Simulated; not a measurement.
# The substitutional impurity La_In in In2O3 (R-3c) at charge 0

Wanted: the geometry of La_In at charge 0 in In2O3 (R-3c), and the states that it brings. We take a cell of 80 host atoms with 1 In taken out and 1 La put in.

Method: plane-wave PAW DFT, r2SCAN; relaxation and single points of a defect supercell.

**1. Set-up**

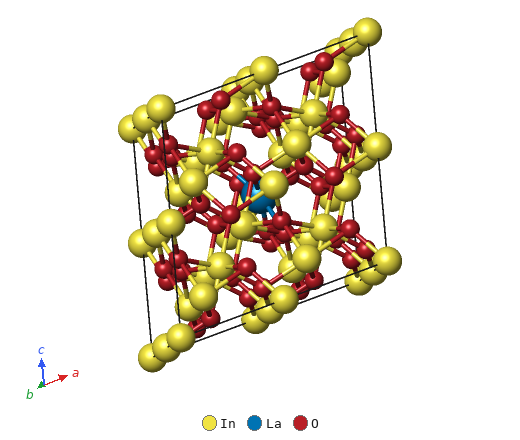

The cell as given, slightly off an axis (indium yellow, lanthanum blue, oxygen red). Bonds to atoms that aren't drawn are left out. Some periodic images of atoms are drawn too.

The cell holds 80 atoms: 31 In, 1 La and 48 O. Cell: a = 11.607 Å, b = 11.607 Å, c = 11.607 Å, α = 56.7°, β = 56.7°, γ = 56.7°. It derives from In2O3 (space group R-3c). Nearest the centre at fractional (0.429, 0.429, 0.429): La2 at 0.00 Å, O50 at 2.13 Å, O28 at 2.13 Å, O19 at 2.13 Å, O27 at 2.26 Å, O16 at 2.26 Å, O45 at 2.26 Å, In1 at 3.12 Å.

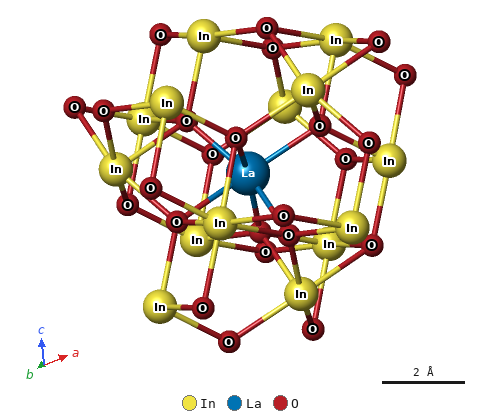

The atoms within 5 Å of the centre.

Known beforehand: the electronic dielectric constant, (5.22, 5.22, 4.98), and the static one, (12.14, 12.14, 15.15), computed on the host (DFPT, PBEsol, on the r2SCAN cell), and a cell off the functional's own equilibrium shifts the ionic part.

The cell's shortest repeat is 11.0 Å.

**2. Relaxing the atoms, r2SCAN**

Random displacements of about 0.05 Å break the site symmetry at the start, so that the relaxation can reach a distorted minimum if there is one. Forces are taken at one point at (¼, ¼, ¼).

Contents of q0.relax/input.yaml:

```yaml
crystal:
  lattice:
    - [5.50869548, 3.18044685, 9.70899349]
    - [-5.50869548, 3.18044685, 9.70899349]
    - [0.0, -6.36089361, 9.70899352]
  atoms:
    - { symbol: In, position: [0.32146711, 0.32146711, 0.32146711] }
    - { symbol: La, position: [0.42853289, 0.42853289, 0.42853289] }
    - { symbol: In, position: [0.17853289, 0.17853289, 0.17853289] }
    - { symbol: In, position: [0.07146711, 0.07146711, 0.07146711] }
    - { symbol: O, position: [0.02329444, 0.375, 0.22670556] }
    - { symbol: O, position: [0.375, 0.22670556, 0.02329444] }
    - { symbol: O, position: [0.22670556, 0.02329444, 0.375] }
    - { symbol: O, position: [0.47670556, 0.125, 0.27329444] }
    - { symbol: O, position: [0.27329444, 0.47670556, 0.125] }
    - { symbol: O, position: [0.125, 0.27329444, 0.47670556] }
    - { symbol: In, position: [0.32146711, 0.32146711, 0.82146711] }
    - { symbol: In, position: [0.42853289, 0.42853289, 0.92853289] }
    - { symbol: In, position: [0.17853289, 0.17853289, 0.67853289] }
    - { symbol: In, position: [0.07146711, 0.07146711, 0.57146711] }
    - { symbol: O, position: [0.02329444, 0.375, 0.72670556] }
    - { symbol: O, position: [0.375, 0.22670556, 0.52329444] }
    - { symbol: O, position: [0.22670556, 0.02329444, 0.875] }
    - { symbol: O, position: [0.47670556, 0.125, 0.77329444] }
    - { symbol: O, position: [0.27329444, 0.47670556, 0.625] }
    - { symbol: O, position: [0.125, 0.27329444, 0.97670556] }
    - { symbol: In, position: [0.32146711, 0.82146711, 0.32146711] }
    - { symbol: In, position: [0.42853289, 0.92853289, 0.42853289] }
    - { symbol: In, position: [0.17853289, 0.67853289, 0.17853289] }
    - { symbol: In, position: [0.07146711, 0.57146711, 0.07146711] }
    - { symbol: O, position: [0.02329444, 0.875, 0.22670556] }
    - { symbol: O, position: [0.375, 0.72670556, 0.02329444] }
    - { symbol: O, position: [0.22670556, 0.52329444, 0.375] }
    - { symbol: O, position: [0.47670556, 0.625, 0.27329444] }
    - { symbol: O, position: [0.27329444, 0.97670556, 0.125] }
    - { symbol: O, position: [0.125, 0.77329444, 0.47670556] }
    - { symbol: In, position: [0.32146711, 0.82146711, 0.82146711] }
    - { symbol: In, position: [0.42853289, 0.92853289, 0.92853289] }
    - { symbol: In, position: [0.17853289, 0.67853289, 0.67853289] }
    - { symbol: In, position: [0.07146711, 0.57146711, 0.57146711] }
    - { symbol: O, position: [0.02329444, 0.875, 0.72670556] }
    - { symbol: O, position: [0.375, 0.72670556, 0.52329444] }
    - { symbol: O, position: [0.22670556, 0.52329444, 0.875] }
    - { symbol: O, position: [0.47670556, 0.625, 0.77329444] }
    - { symbol: O, position: [0.27329444, 0.97670556, 0.625] }
    - { symbol: O, position: [0.125, 0.77329444, 0.97670556] }
    - { symbol: In, position: [0.82146711, 0.32146711, 0.32146711] }
    - { symbol: In, position: [0.92853289, 0.42853289, 0.42853289] }
    - { symbol: In, position: [0.67853289, 0.17853289, 0.17853289] }
    - { symbol: In, position: [0.57146711, 0.07146711, 0.07146711] }
    - { symbol: O, position: [0.52329444, 0.375, 0.22670556] }
    - { symbol: O, position: [0.875, 0.22670556, 0.02329444] }
    - { symbol: O, position: [0.72670556, 0.02329444, 0.375] }
    - { symbol: O, position: [0.97670556, 0.125, 0.27329444] }
    - { symbol: O, position: [0.77329444, 0.47670556, 0.125] }
    - { symbol: O, position: [0.625, 0.27329444, 0.47670556] }
    - { symbol: In, position: [0.82146711, 0.32146711, 0.82146711] }
    - { symbol: In, position: [0.92853289, 0.42853289, 0.92853289] }
    - { symbol: In, position: [0.67853289, 0.17853289, 0.67853289] }
    - { symbol: In, position: [0.57146711, 0.07146711, 0.57146711] }
    - { symbol: O, position: [0.52329444, 0.375, 0.72670556] }
    - { symbol: O, position: [0.875, 0.22670556, 0.52329444] }
    - { symbol: O, position: [0.72670556, 0.02329444, 0.875] }
    - { symbol: O, position: [0.97670556, 0.125, 0.77329444] }
    - { symbol: O, position: [0.77329444, 0.47670556, 0.625] }
    - { symbol: O, position: [0.625, 0.27329444, 0.97670556] }
    - { symbol: In, position: [0.82146711, 0.82146711, 0.32146711] }
    - { symbol: In, position: [0.92853289, 0.92853289, 0.42853289] }
    - { symbol: In, position: [0.67853289, 0.67853289, 0.17853289] }
    - { symbol: In, position: [0.57146711, 0.57146711, 0.07146711] }
    - { symbol: O, position: [0.52329444, 0.875, 0.22670556] }
    - { symbol: O, position: [0.875, 0.72670556, 0.02329444] }
    - { symbol: O, position: [0.72670556, 0.52329444, 0.375] }
    - { symbol: O, position: [0.97670556, 0.625, 0.27329444] }
    - { symbol: O, position: [0.77329444, 0.97670556, 0.125] }
    - { symbol: O, position: [0.625, 0.77329444, 0.47670556] }
    - { symbol: In, position: [0.82146711, 0.82146711, 0.82146711] }
    - { symbol: In, position: [0.92853289, 0.92853289, 0.92853289] }
    - { symbol: In, position: [0.67853289, 0.67853289, 0.67853289] }
    - { symbol: In, position: [0.57146711, 0.57146711, 0.57146711] }
    - { symbol: O, position: [0.52329444, 0.875, 0.72670556] }
    - { symbol: O, position: [0.875, 0.72670556, 0.52329444] }
    - { symbol: O, position: [0.72670556, 0.52329444, 0.875] }
    - { symbol: O, position: [0.97670556, 0.625, 0.77329444] }
    - { symbol: O, position: [0.77329444, 0.97670556, 0.625] }
    - { symbol: O, position: [0.625, 0.77329444, 0.97670556] }
  host:
    repeats: [2, 2, 2]
    atoms:
      - { symbol: In, position: [0.64293421, 0.64293421, 0.64293421] }
      - { symbol: In, position: [0.85706579, 0.85706579, 0.85706579] }
      # ... 8 more atoms of the perfect host
basis:
  ecutwfc: 500
  xc_grid: 2
hamiltonian:
  xc: r2scan
  pseudopotentials: { kind: paw, paw: { folder: soft_1 } }
kpoints:
  mp_grid: { grid: [1, 1, 1], shift: [0.25, 0.25, 0.25] }
scf:
  occupations: { method: fixed }
  max_iter: 80
output:
  forces: true
  charged_corrections:
    epsilon: [5.22, 5.22, 4.98]
    static_epsilon: [12.14, 12.14, 15.15]
    defect_position: [0.428533, 0.428533, 0.428533]
relax:
  f_tol: 0.02
  max_steps: 80
  random_displacement: { amplitude: 0.05, seed: 3751 }
checkpoint:
  write: "../q0.relax.run"
  compress: false
  write_wavefunctions: true
  write_every: 100000
```

The run is started by

```
dft run input.yaml --threads 8 --pin off --max-ram 15073MiB --backend cpu --events-out ev --progress --plain --runs-dir out
```

Numbers of over 12 decimals in the logs are rounded to 6 here.

What it wrote:

```text
[... repeated set-up lines and file paths are left out, and long positions are rounded to six places ...]
Engine: dft, aarch64-unknown-linux-gnu
Pseudopotentials: kind: paw
Pseudopotential: In, paw, valence charge 13, recommended cutoff 500 eV (meta_gga), soft_1/In.paw
Pseudopotential: La, paw, valence charge 11, recommended cutoff 500 eV (meta_gga), soft_1/La.paw
Pseudopotential: O, paw, valence charge 6, recommended cutoff 500 eV (meta_gga), soft_1/O.paw
Functional definition: r2SCAN
  parameter k0 = 0.174
  parameter k1 = 0.065
  parameter a1 = 4.9479
  exchange = r2scan_x(k0 = k0, k1 = k1, a1 = a1)
  correlation = r2scan_c
Crystal: 80 atoms, lattice volume = 1020.616 Å³
Basis set: ecut = 500 eV, 25859 PW (Γ), exchange–correlation on 180×180×180 points (8 copies of the dense FFT grid, shifted against one another)
Bands: 431, of which v1, the nominal top of the filled ones, is band 351 counted from 1 (350 counted from 0)
Symmetry: 1 space group operations
k-points: 1
Non-local potential: In, projectors of the file, l = 0: 2, l = 1: 2, l = 2: 2, l = 3: 1
Non-local potential: La, projectors of the file, l = 0: 3, l = 1: 2, l = 2: 2, l = 3: 3
Non-local potential: O, projectors of the file, l = 0: 2, l = 1: 2, l = 2: 1
PAW form: soft (Blöchl's): semilocal exchange-correlation on the pseudo side does not see the compensation charge
PAW frozen core: In, regenerated for the run's functional (the file was generated under x = pbe(κ = 0.804, μ = 0.219515), c = pbe(β = 0.066725))
PAW frozen core: La, regenerated for the run's functional (the file was generated under x = pbe(κ = 0.804, μ = 0.219515), c = pbe(β = 0.066725))
PAW frozen core: O, regenerated for the run's functional (the file was generated under x = pbe(κ = 0.804, μ = 0.219515), c = pbe(β = 0.066725))
PAW one-centre angular grid: In, 590 points (default); XC on 160 Gauss nodes
PAW one-centre angular grid: La, 974 points (default); XC on 160 Gauss nodes
PAW one-centre angular grid: O, 302 points (default); XC on 160 Gauss nodes
Initial density: superposition of atomic densities (chi_scale 0.1, normalization cell, long waves kept (reshape's long-wave potential 0.11 eV rms))
Initial wavefunctions: pseudopotential atomic-orbital guess
Functional: x = r2scan, c = r2scan; τ floored in thin density (d = 2e-4 eV/Å³)
SCF iter   1: F=—  HF=-207555.506349 eV  |F-HF|=—  |Δ(HF+E_count)|=         —  Δρ=7.44e-2  dr2=5.32e1  dr2_τ=4.01e0  ethr=3.10e-3  ⟨swp⟩=4.0  Hψ=1250  notcnv=0  defer=71
preconditioner: auto → Resta (q_TF=auto, 2.563 Å⁻¹)  ε∞=4.3  [insulator: Δε(μ)=2.184 eV  Ē_g=16.958 eV  n_scr=294 (ndim 8)  ℏωp=30.8 eV  f_vac=0.000  ε∞_Penn≈4.3]
SCF iter   2: F=—  HF=-207547.923963 eV  |F-HF|=—  |Δ(HF+E_count)|=    7.58e0  Δρ=3.89e-2  dr2=1.27e1  dr2_τ=4.81e-1  ethr=3.10e-3  ⟨swp⟩=2.0  Hψ=828  notcnv=0  defer=78
SCF iter   3: F=—  HF=-207546.913404 eV  |F-HF|=—  |Δ(HF+E_count)|=    1.01e0  Δρ=7.34e-3  dr2=6.96e-1  dr2_τ=5.51e-2  ethr=1.80e-3  ⟨swp⟩=4.0  Hψ=728  notcnv=0  defer=76
SCF iter   4: F=—  HF=-207546.913944 eV  |F-HF|=—  |Δ(HF+E_count)|=   5.40e-4  Δρ=3.80e-3  dr2=1.07e-1  dr2_τ=1.48e-2  ethr=9.91e-5  ⟨swp⟩=2.0  Hψ=821  notcnv=0  defer=78
SCF iter   5: F=—  HF=-207546.910634 eV  |F-HF|=—  |Δ(HF+E_count)|=   3.31e-3  Δρ=1.34e-3  dr2=1.75e-2  dr2_τ=1.58e-3  ethr=1.52e-5  ⟨swp⟩=2.0  Hψ=712  notcnv=0  defer=78
SCF iter   6: F=—  HF=-207546.911733 eV  |F-HF|=—  |Δ(HF+E_count)|=   1.10e-3  Δρ=4.70e-4  dr2=2.22e-3  dr2_τ=1.63e-4  ethr=2.49e-6  ⟨swp⟩=2.0  Hψ=712  notcnv=0  defer=78
SCF iter   7: F=—  HF=-207546.913175 eV  |F-HF|=—  |Δ(HF+E_count)|=   1.44e-3  Δρ=2.09e-4  dr2=4.06e-4  dr2_τ=4.96e-5  ethr=3.16e-7  ⟨swp⟩=2.0  Hψ=711  notcnv=0  defer=78
SCF iter   8: F=—  HF=-207546.913139 eV  |F-HF|=—  |Δ(HF+E_count)|=   3.65e-5  Δρ=5.41e-5  dr2=2.96e-5  dr2_τ=2.59e-6  ethr=5.78e-8  ⟨swp⟩=2.0  Hψ=708  notcnv=0  defer=78
SCF iter   9: F=—  HF=-207546.913144 eV  |F-HF|=—  |Δ(HF+E_count)|=   5.13e-6  Δρ=3.53e-5  dr2=1.07e-5  dr2_τ=1.25e-6  ethr=1.42e-9  ⟨swp⟩=4.0  Hψ=1487  notcnv=0
SCF iter  10: F=-207546.913143 eV  HF=-207546.913143 eV  |F-HF|=1.11e-7  |Δ(HF+E_count)|=   8.70e-7  Δρ=6.04e-6  dr2=3.62e-7  dr2_τ=3.06e-8  ethr=1.42e-9  ⟨swp⟩=4.0  Hψ=1222  notcnv=0
SCF 1 converged in 10 iterations: F = -207546.913143 eV  dr2 = 3.62e-7
  greatest PAW one-centre occupation: 0.990 electrons in one spin orbital (limit 2), on the In atom at site 31 (counted from 0), in its partial waves of l = 2
relax step   1: F+E_penalty+E_count = -207546.91314292 eV  Δ(F+E_penalty+E_count) = +0.000e0 eV  max|allowed force component| = 2.979e0 eV/Å  Δτ_max = 0.0000 Å  (10 SCF iters, dr2 threshold 1.00e-5 eV, accepted)
[... the SCF cycles and remarks between the steps are left out from here to the last step ...]
relax step   2: F+E_penalty+E_count = -207549.52560661 eV  Δ(F+E_penalty+E_count) = -2.612e0 eV  max|allowed force component| = 5.991e-1 eV/Å  Δτ_max = 0.1982 Å  (7 SCF iters, dr2 threshold 1.00e-4 eV, accepted)
relax step   3: F+E_penalty+E_count = -207549.84950863 eV  Δ(F+E_penalty+E_count) = -3.239e-1 eV  max|allowed force component| = 3.006e-1 eV/Å  Δτ_max = 0.1673 Å  (7 SCF iters, dr2 threshold 2.24e-5 eV, accepted)
relax step   4: F+E_penalty+E_count = -207549.87787045 eV  Δ(F+E_penalty+E_count) = -2.836e-2 eV  max|allowed force component| = 1.038e-1 eV/Å  Δτ_max = 0.0286 Å  (7 SCF iters, dr2 threshold 5.65e-6 eV, accepted)
relax step   5: F+E_penalty+E_count = -207549.88117485 eV  Δ(F+E_penalty+E_count) = -3.304e-3 eV  max|allowed force component| = 1.700e-2 eV/Å  Δτ_max = 0.0168 Å  (6 SCF iters, dr2 threshold 1.28e-6 eV, accepted)
iter 1 solved again at ethr=7.03e-11 eV; its pass at ethr=3.10e-3 eV (dr2=4.93e-7 eV) is discarded
SCF iter   1: F=—  HF=-207549.881175 eV  |F-HF|=—  |Δ(HF+E_count)|=         —  Δρ=7.87e-6  dr2=4.93e-7  dr2_τ=5.71e-8  ethr=7.03e-11  ⟨swp⟩=1.0  Hψ=1081  notcnv=0  defer=75
SCF iter   2: F=-207549.881175 eV  HF=-207549.881175 eV  |F-HF|=1.69e-8  |Δ(HF+E_count)|=   2.47e-8  Δρ=2.60e-6  dr2=6.23e-8  dr2_τ=1.31e-8  ethr=1.42e-11  ⟨swp⟩=3.0  Hψ=1490  notcnv=0
SCF 6 converged in 2 iterations: F = -207549.881175 eV  dr2 = 6.23e-8
relax step   6: F+E_penalty+E_count = -207549.88117508 eV  Δ(F+E_penalty+E_count) = -2.316e-7 eV  max|allowed force component| = 1.709e-2 eV/Å  Δτ_max = 0.0000 Å  (2 SCF iters, accepted)
NSCF: frozen V_eff on 1 k-points
the band table was solved once a step of the walk had ended and its energy, with any forces and stress, was formed, with the checks that follow a solve (1659 applications of the Hamiltonian). They found nothing against the state; [...]
iter 1 solved again at ethr=8.87e-12 eV; its pass at ethr=3.10e-3 eV (dr2=6.23e-8 eV) is discarded
SCF iter   1: F=—  HF=-207549.881175 eV  |F-HF|=—  |Δ(HF+E_count)|=         —  Δρ=2.60e-6  dr2=6.23e-8  dr2_τ=1.31e-8  ethr=8.87e-12  ⟨swp⟩=1.0  Hψ=1197  notcnv=0
SCF iter   2: F=-207549.881175 eV  HF=-207549.881175 eV  |F-HF|=1.06e-8  |Δ(HF+E_count)|=   1.78e-8  Δρ=1.51e-6  dr2=2.31e-8  dr2_τ=1.15e-9  ethr=8.87e-12  ⟨swp⟩=3.0  Hψ=1137  notcnv=0
SCF 7 converged in 2 iterations: F = -207549.881175 eV  dr2 = 2.31e-8
NSCF: frozen V_eff on 1 k-points
the band table was solved once a step of the walk had ended and its energy, with any forces and stress, was formed, with the checks that follow a solve (1192 applications of the Hamiltonian). They found nothing against the state; [...]
SCF converged after 2 iterations
Free energy (F): -207549.881175 eV
Harris-Foulkes:  -207549.881175 eV  (|F-HF|=1.06e-8)
Internal energy: -207549.881175 eV  (E = F + TS)
E sigma→0 (E₀):  -207549.881175 eV
Fermi energy:    8.748292 eV
--- Per-component energies (eV) ---
  E_band       = -137.802021
  E_kinetic    = 15191.735853
  E_local      = -44600.526893  (includes V_loc(G=0)·N_el)
  E_nonlocal   = 12819.608811
  E_hartree    = 17614.110342
  E_xc         = -7574.425263
  E_vxc        = -7921.912356  (∫ρ·V_xc dr)
  E_paw        = -144819.997107  (= ΣΔE_a)
  E_vpaw       = -11362.973117  (= ΣTr[D̂ρ^β])
  E_aug_tail   = 0.009566  (compensation charges beyond the density's cutoff)
  E_vtau       = 508.037050  (kinetic-family band-sum trace: ∫τ·v_τ [+ j·A + Jᵃ·Aᵃ] dr)
  E_ewald      = -56208.863571
  E_core_change = 28.467086  (= ΣΔE_core)
  E_smearing   = -0.000000  (= −TS)
  E_closure    = -0.000000  (closes the sum)
  Σ components = -207549.881175   (vs F -207549.881175, Δ=0.00e0)
--- Forces (eV/Å), atoms counted from 1 ---
  atom   1  In    -0.00137085    -0.00171383    -0.01068522
  atom   2  La    -0.00027859     0.00254740     0.01716520
  [... 13 atoms left out ...]
  atom  16  O      0.00189804    -0.00101321    -0.00627585
  [... 2 atoms left out ...]
  atom  19  O     -0.00009160     0.00194469    -0.00148767
  [... 7 atoms left out ...]
  atom  27  O      0.00029233     0.00057389    -0.00671613
  atom  28  O      0.00237721    -0.00160968    -0.00256147
  [... 5 atoms left out ...]
  atom  34  In    -0.00210857    -0.00124483     0.00316059
  [... 10 atoms left out ...]
  atom  45  O      0.00020268     0.00243681    -0.00672712
  [... 4 atoms left out ...]
  atom  50  O     -0.00593790    -0.00067443    -0.00322899
  [... 13 atoms left out ...]
  atom  64  In    -0.00180707     0.00329425     0.00365134
  [... 16 atoms left out ...]
  max |Σ_I F_I| component: 4.14e-4 eV/Å
--- Band table (eV) ---
  k-point 0: bands = ["-21.3849", "-9.8223", "-9.6341", "-9.6332", [... 423 left out ...] "19.4590", "19.5002", "19.5247", "19.5307"]
--- Relaxed structure (6 steps of the walk, 6 accepted, 0 SCFs on fresh bases) ---
  F+E_penalty+E_count = -207549.88117508 eV   max|allowed force component| = 1.709e-2 eV/Å
  atoms:
    - { symbol: In, position: [0.322388, 0.322742, 0.322475] }
    - { symbol: La, position: [0.437387, 0.437706, 0.437521] }
    [... 13 atoms left out ...]
    - { symbol: O, position: [0.377597, 0.218853, 0.523985] }
    [... 2 atoms left out ...]
    - { symbol: O, position: [0.250743, 0.475134, 0.649150] }
    [... 7 atoms left out ...]
    - { symbol: O, position: [0.218480, 0.524244, 0.377707] }
    - { symbol: O, position: [0.474808, 0.649376, 0.250864] }
    [... 5 atoms left out ...]
    - { symbol: In, position: [0.064562, 0.571735, 0.574643] }
    [... 10 atoms left out ...]
    - { symbol: O, position: [0.523877, 0.377946, 0.218618] }
    [... 4 atoms left out ...]
    - { symbol: O, position: [0.649075, 0.251061, 0.474912] }
    [... 13 atoms left out ...]
    - { symbol: In, position: [0.571397, 0.574868, 0.064688] }
    [... 16 atoms left out ...]
```

Wall time 2.6 min (8 threads of Arm Neoverse V1, shared host); peak memory 3.9 GiB; 20 min of CPU time.

The steps of the relaxation:

| step | energy less that of the first step (eV) | largest force component (eV/Å) |
| --- | --- | --- |
| 1 | 0.0000 | 2.9789 |
| 2 | -2.6125 | 0.5991 |
| 3 | -2.9364 | 0.3006 |
| 4 | -2.9647 | 0.1038 |
| 5 | -2.9680 | 0.0170 |
| 6 | -2.9680 | 0.0171 |

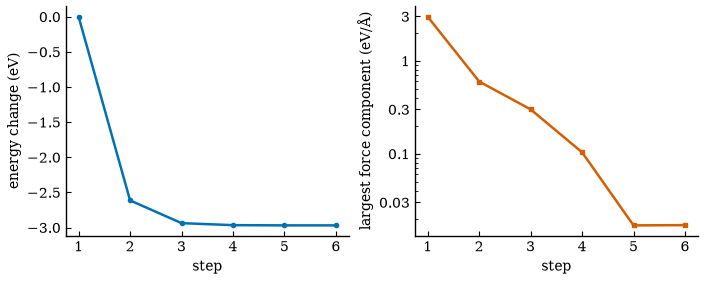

Energy and largest force along the relaxation.

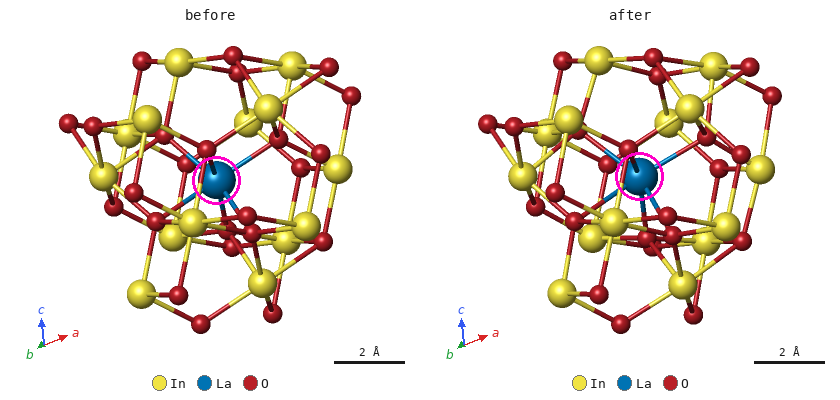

Before and after: the atoms that start within 5 Å of the centre. La2, which moves most, is ringed if it is among them.

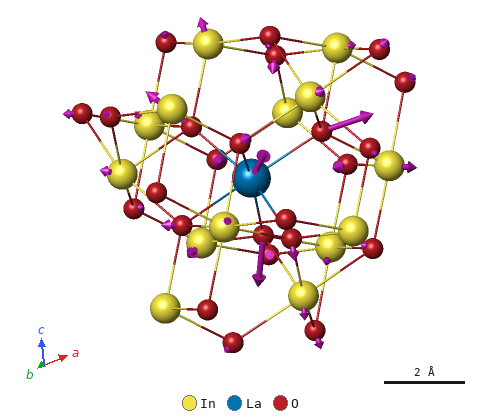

Displacements in the relaxation from the typed sites near the centre, exaggerated, the mean shift taken out; the longest in the cell stands for 0.27 Å.

The atoms that moved most (Å, from the sites as typed, ahead of the random displacement, the mean shift of all atoms taken out):

| atom | dx | dy | dz | length |
| --- | --- | --- | --- | --- |
| La2 | 0.000 | 0.000 | 0.267 | 0.267 |
| O50 | 0.257 | 0.017 | 0.005 | 0.258 |
| O19 | -0.114 | -0.231 | 0.005 | 0.257 |
| O28 | -0.143 | 0.214 | 0.005 | 0.257 |
| O55 | -0.012 | 0.035 | -0.074 | 0.083 |
| O36 | 0.036 | -0.007 | -0.074 | 0.082 |
| O67 | -0.024 | -0.028 | -0.073 | 0.082 |
| In21 | -0.070 | 0.032 | 0.026 | 0.081 |

The largest force component ends at 0.0171 eV/Å, within the tolerance of 0.02 eV/Å. The energy fell by 2.97 eV, counted from the randomly displaced start.

Neighbours of La2 at the end:

| atom | distance (Å) |
| --- | --- |
| O19 | 2.282 |
| O28 | 2.282 |
| O50 | 2.282 |
| O16 | 2.512 |
| O45 | 2.513 |
| O27 | 2.513 |
| In1 | 3.350 |
| In54 | 3.381 |
| In34 | 3.381 |
| In64 | 3.381 |

(Part 1 of 2 ends here.)

[Logs are printed without paths, hosts, clocks, repeated set-up lines and the standing remarks that a program may print on its own settings, such as how far it seeks lower states.]

[Hosts, paths, dates, database ids (printed as entryN), source tags and the programs' standing remarks are cut or masked in the printed files.]

[A defect's name tells the site on which it was built; relaxed atoms can leave that site.]

[For some hosts the program warned that the k-mesh of the response run may be too coarse for force constants and the static dielectric constant; such warnings are not shown here.]
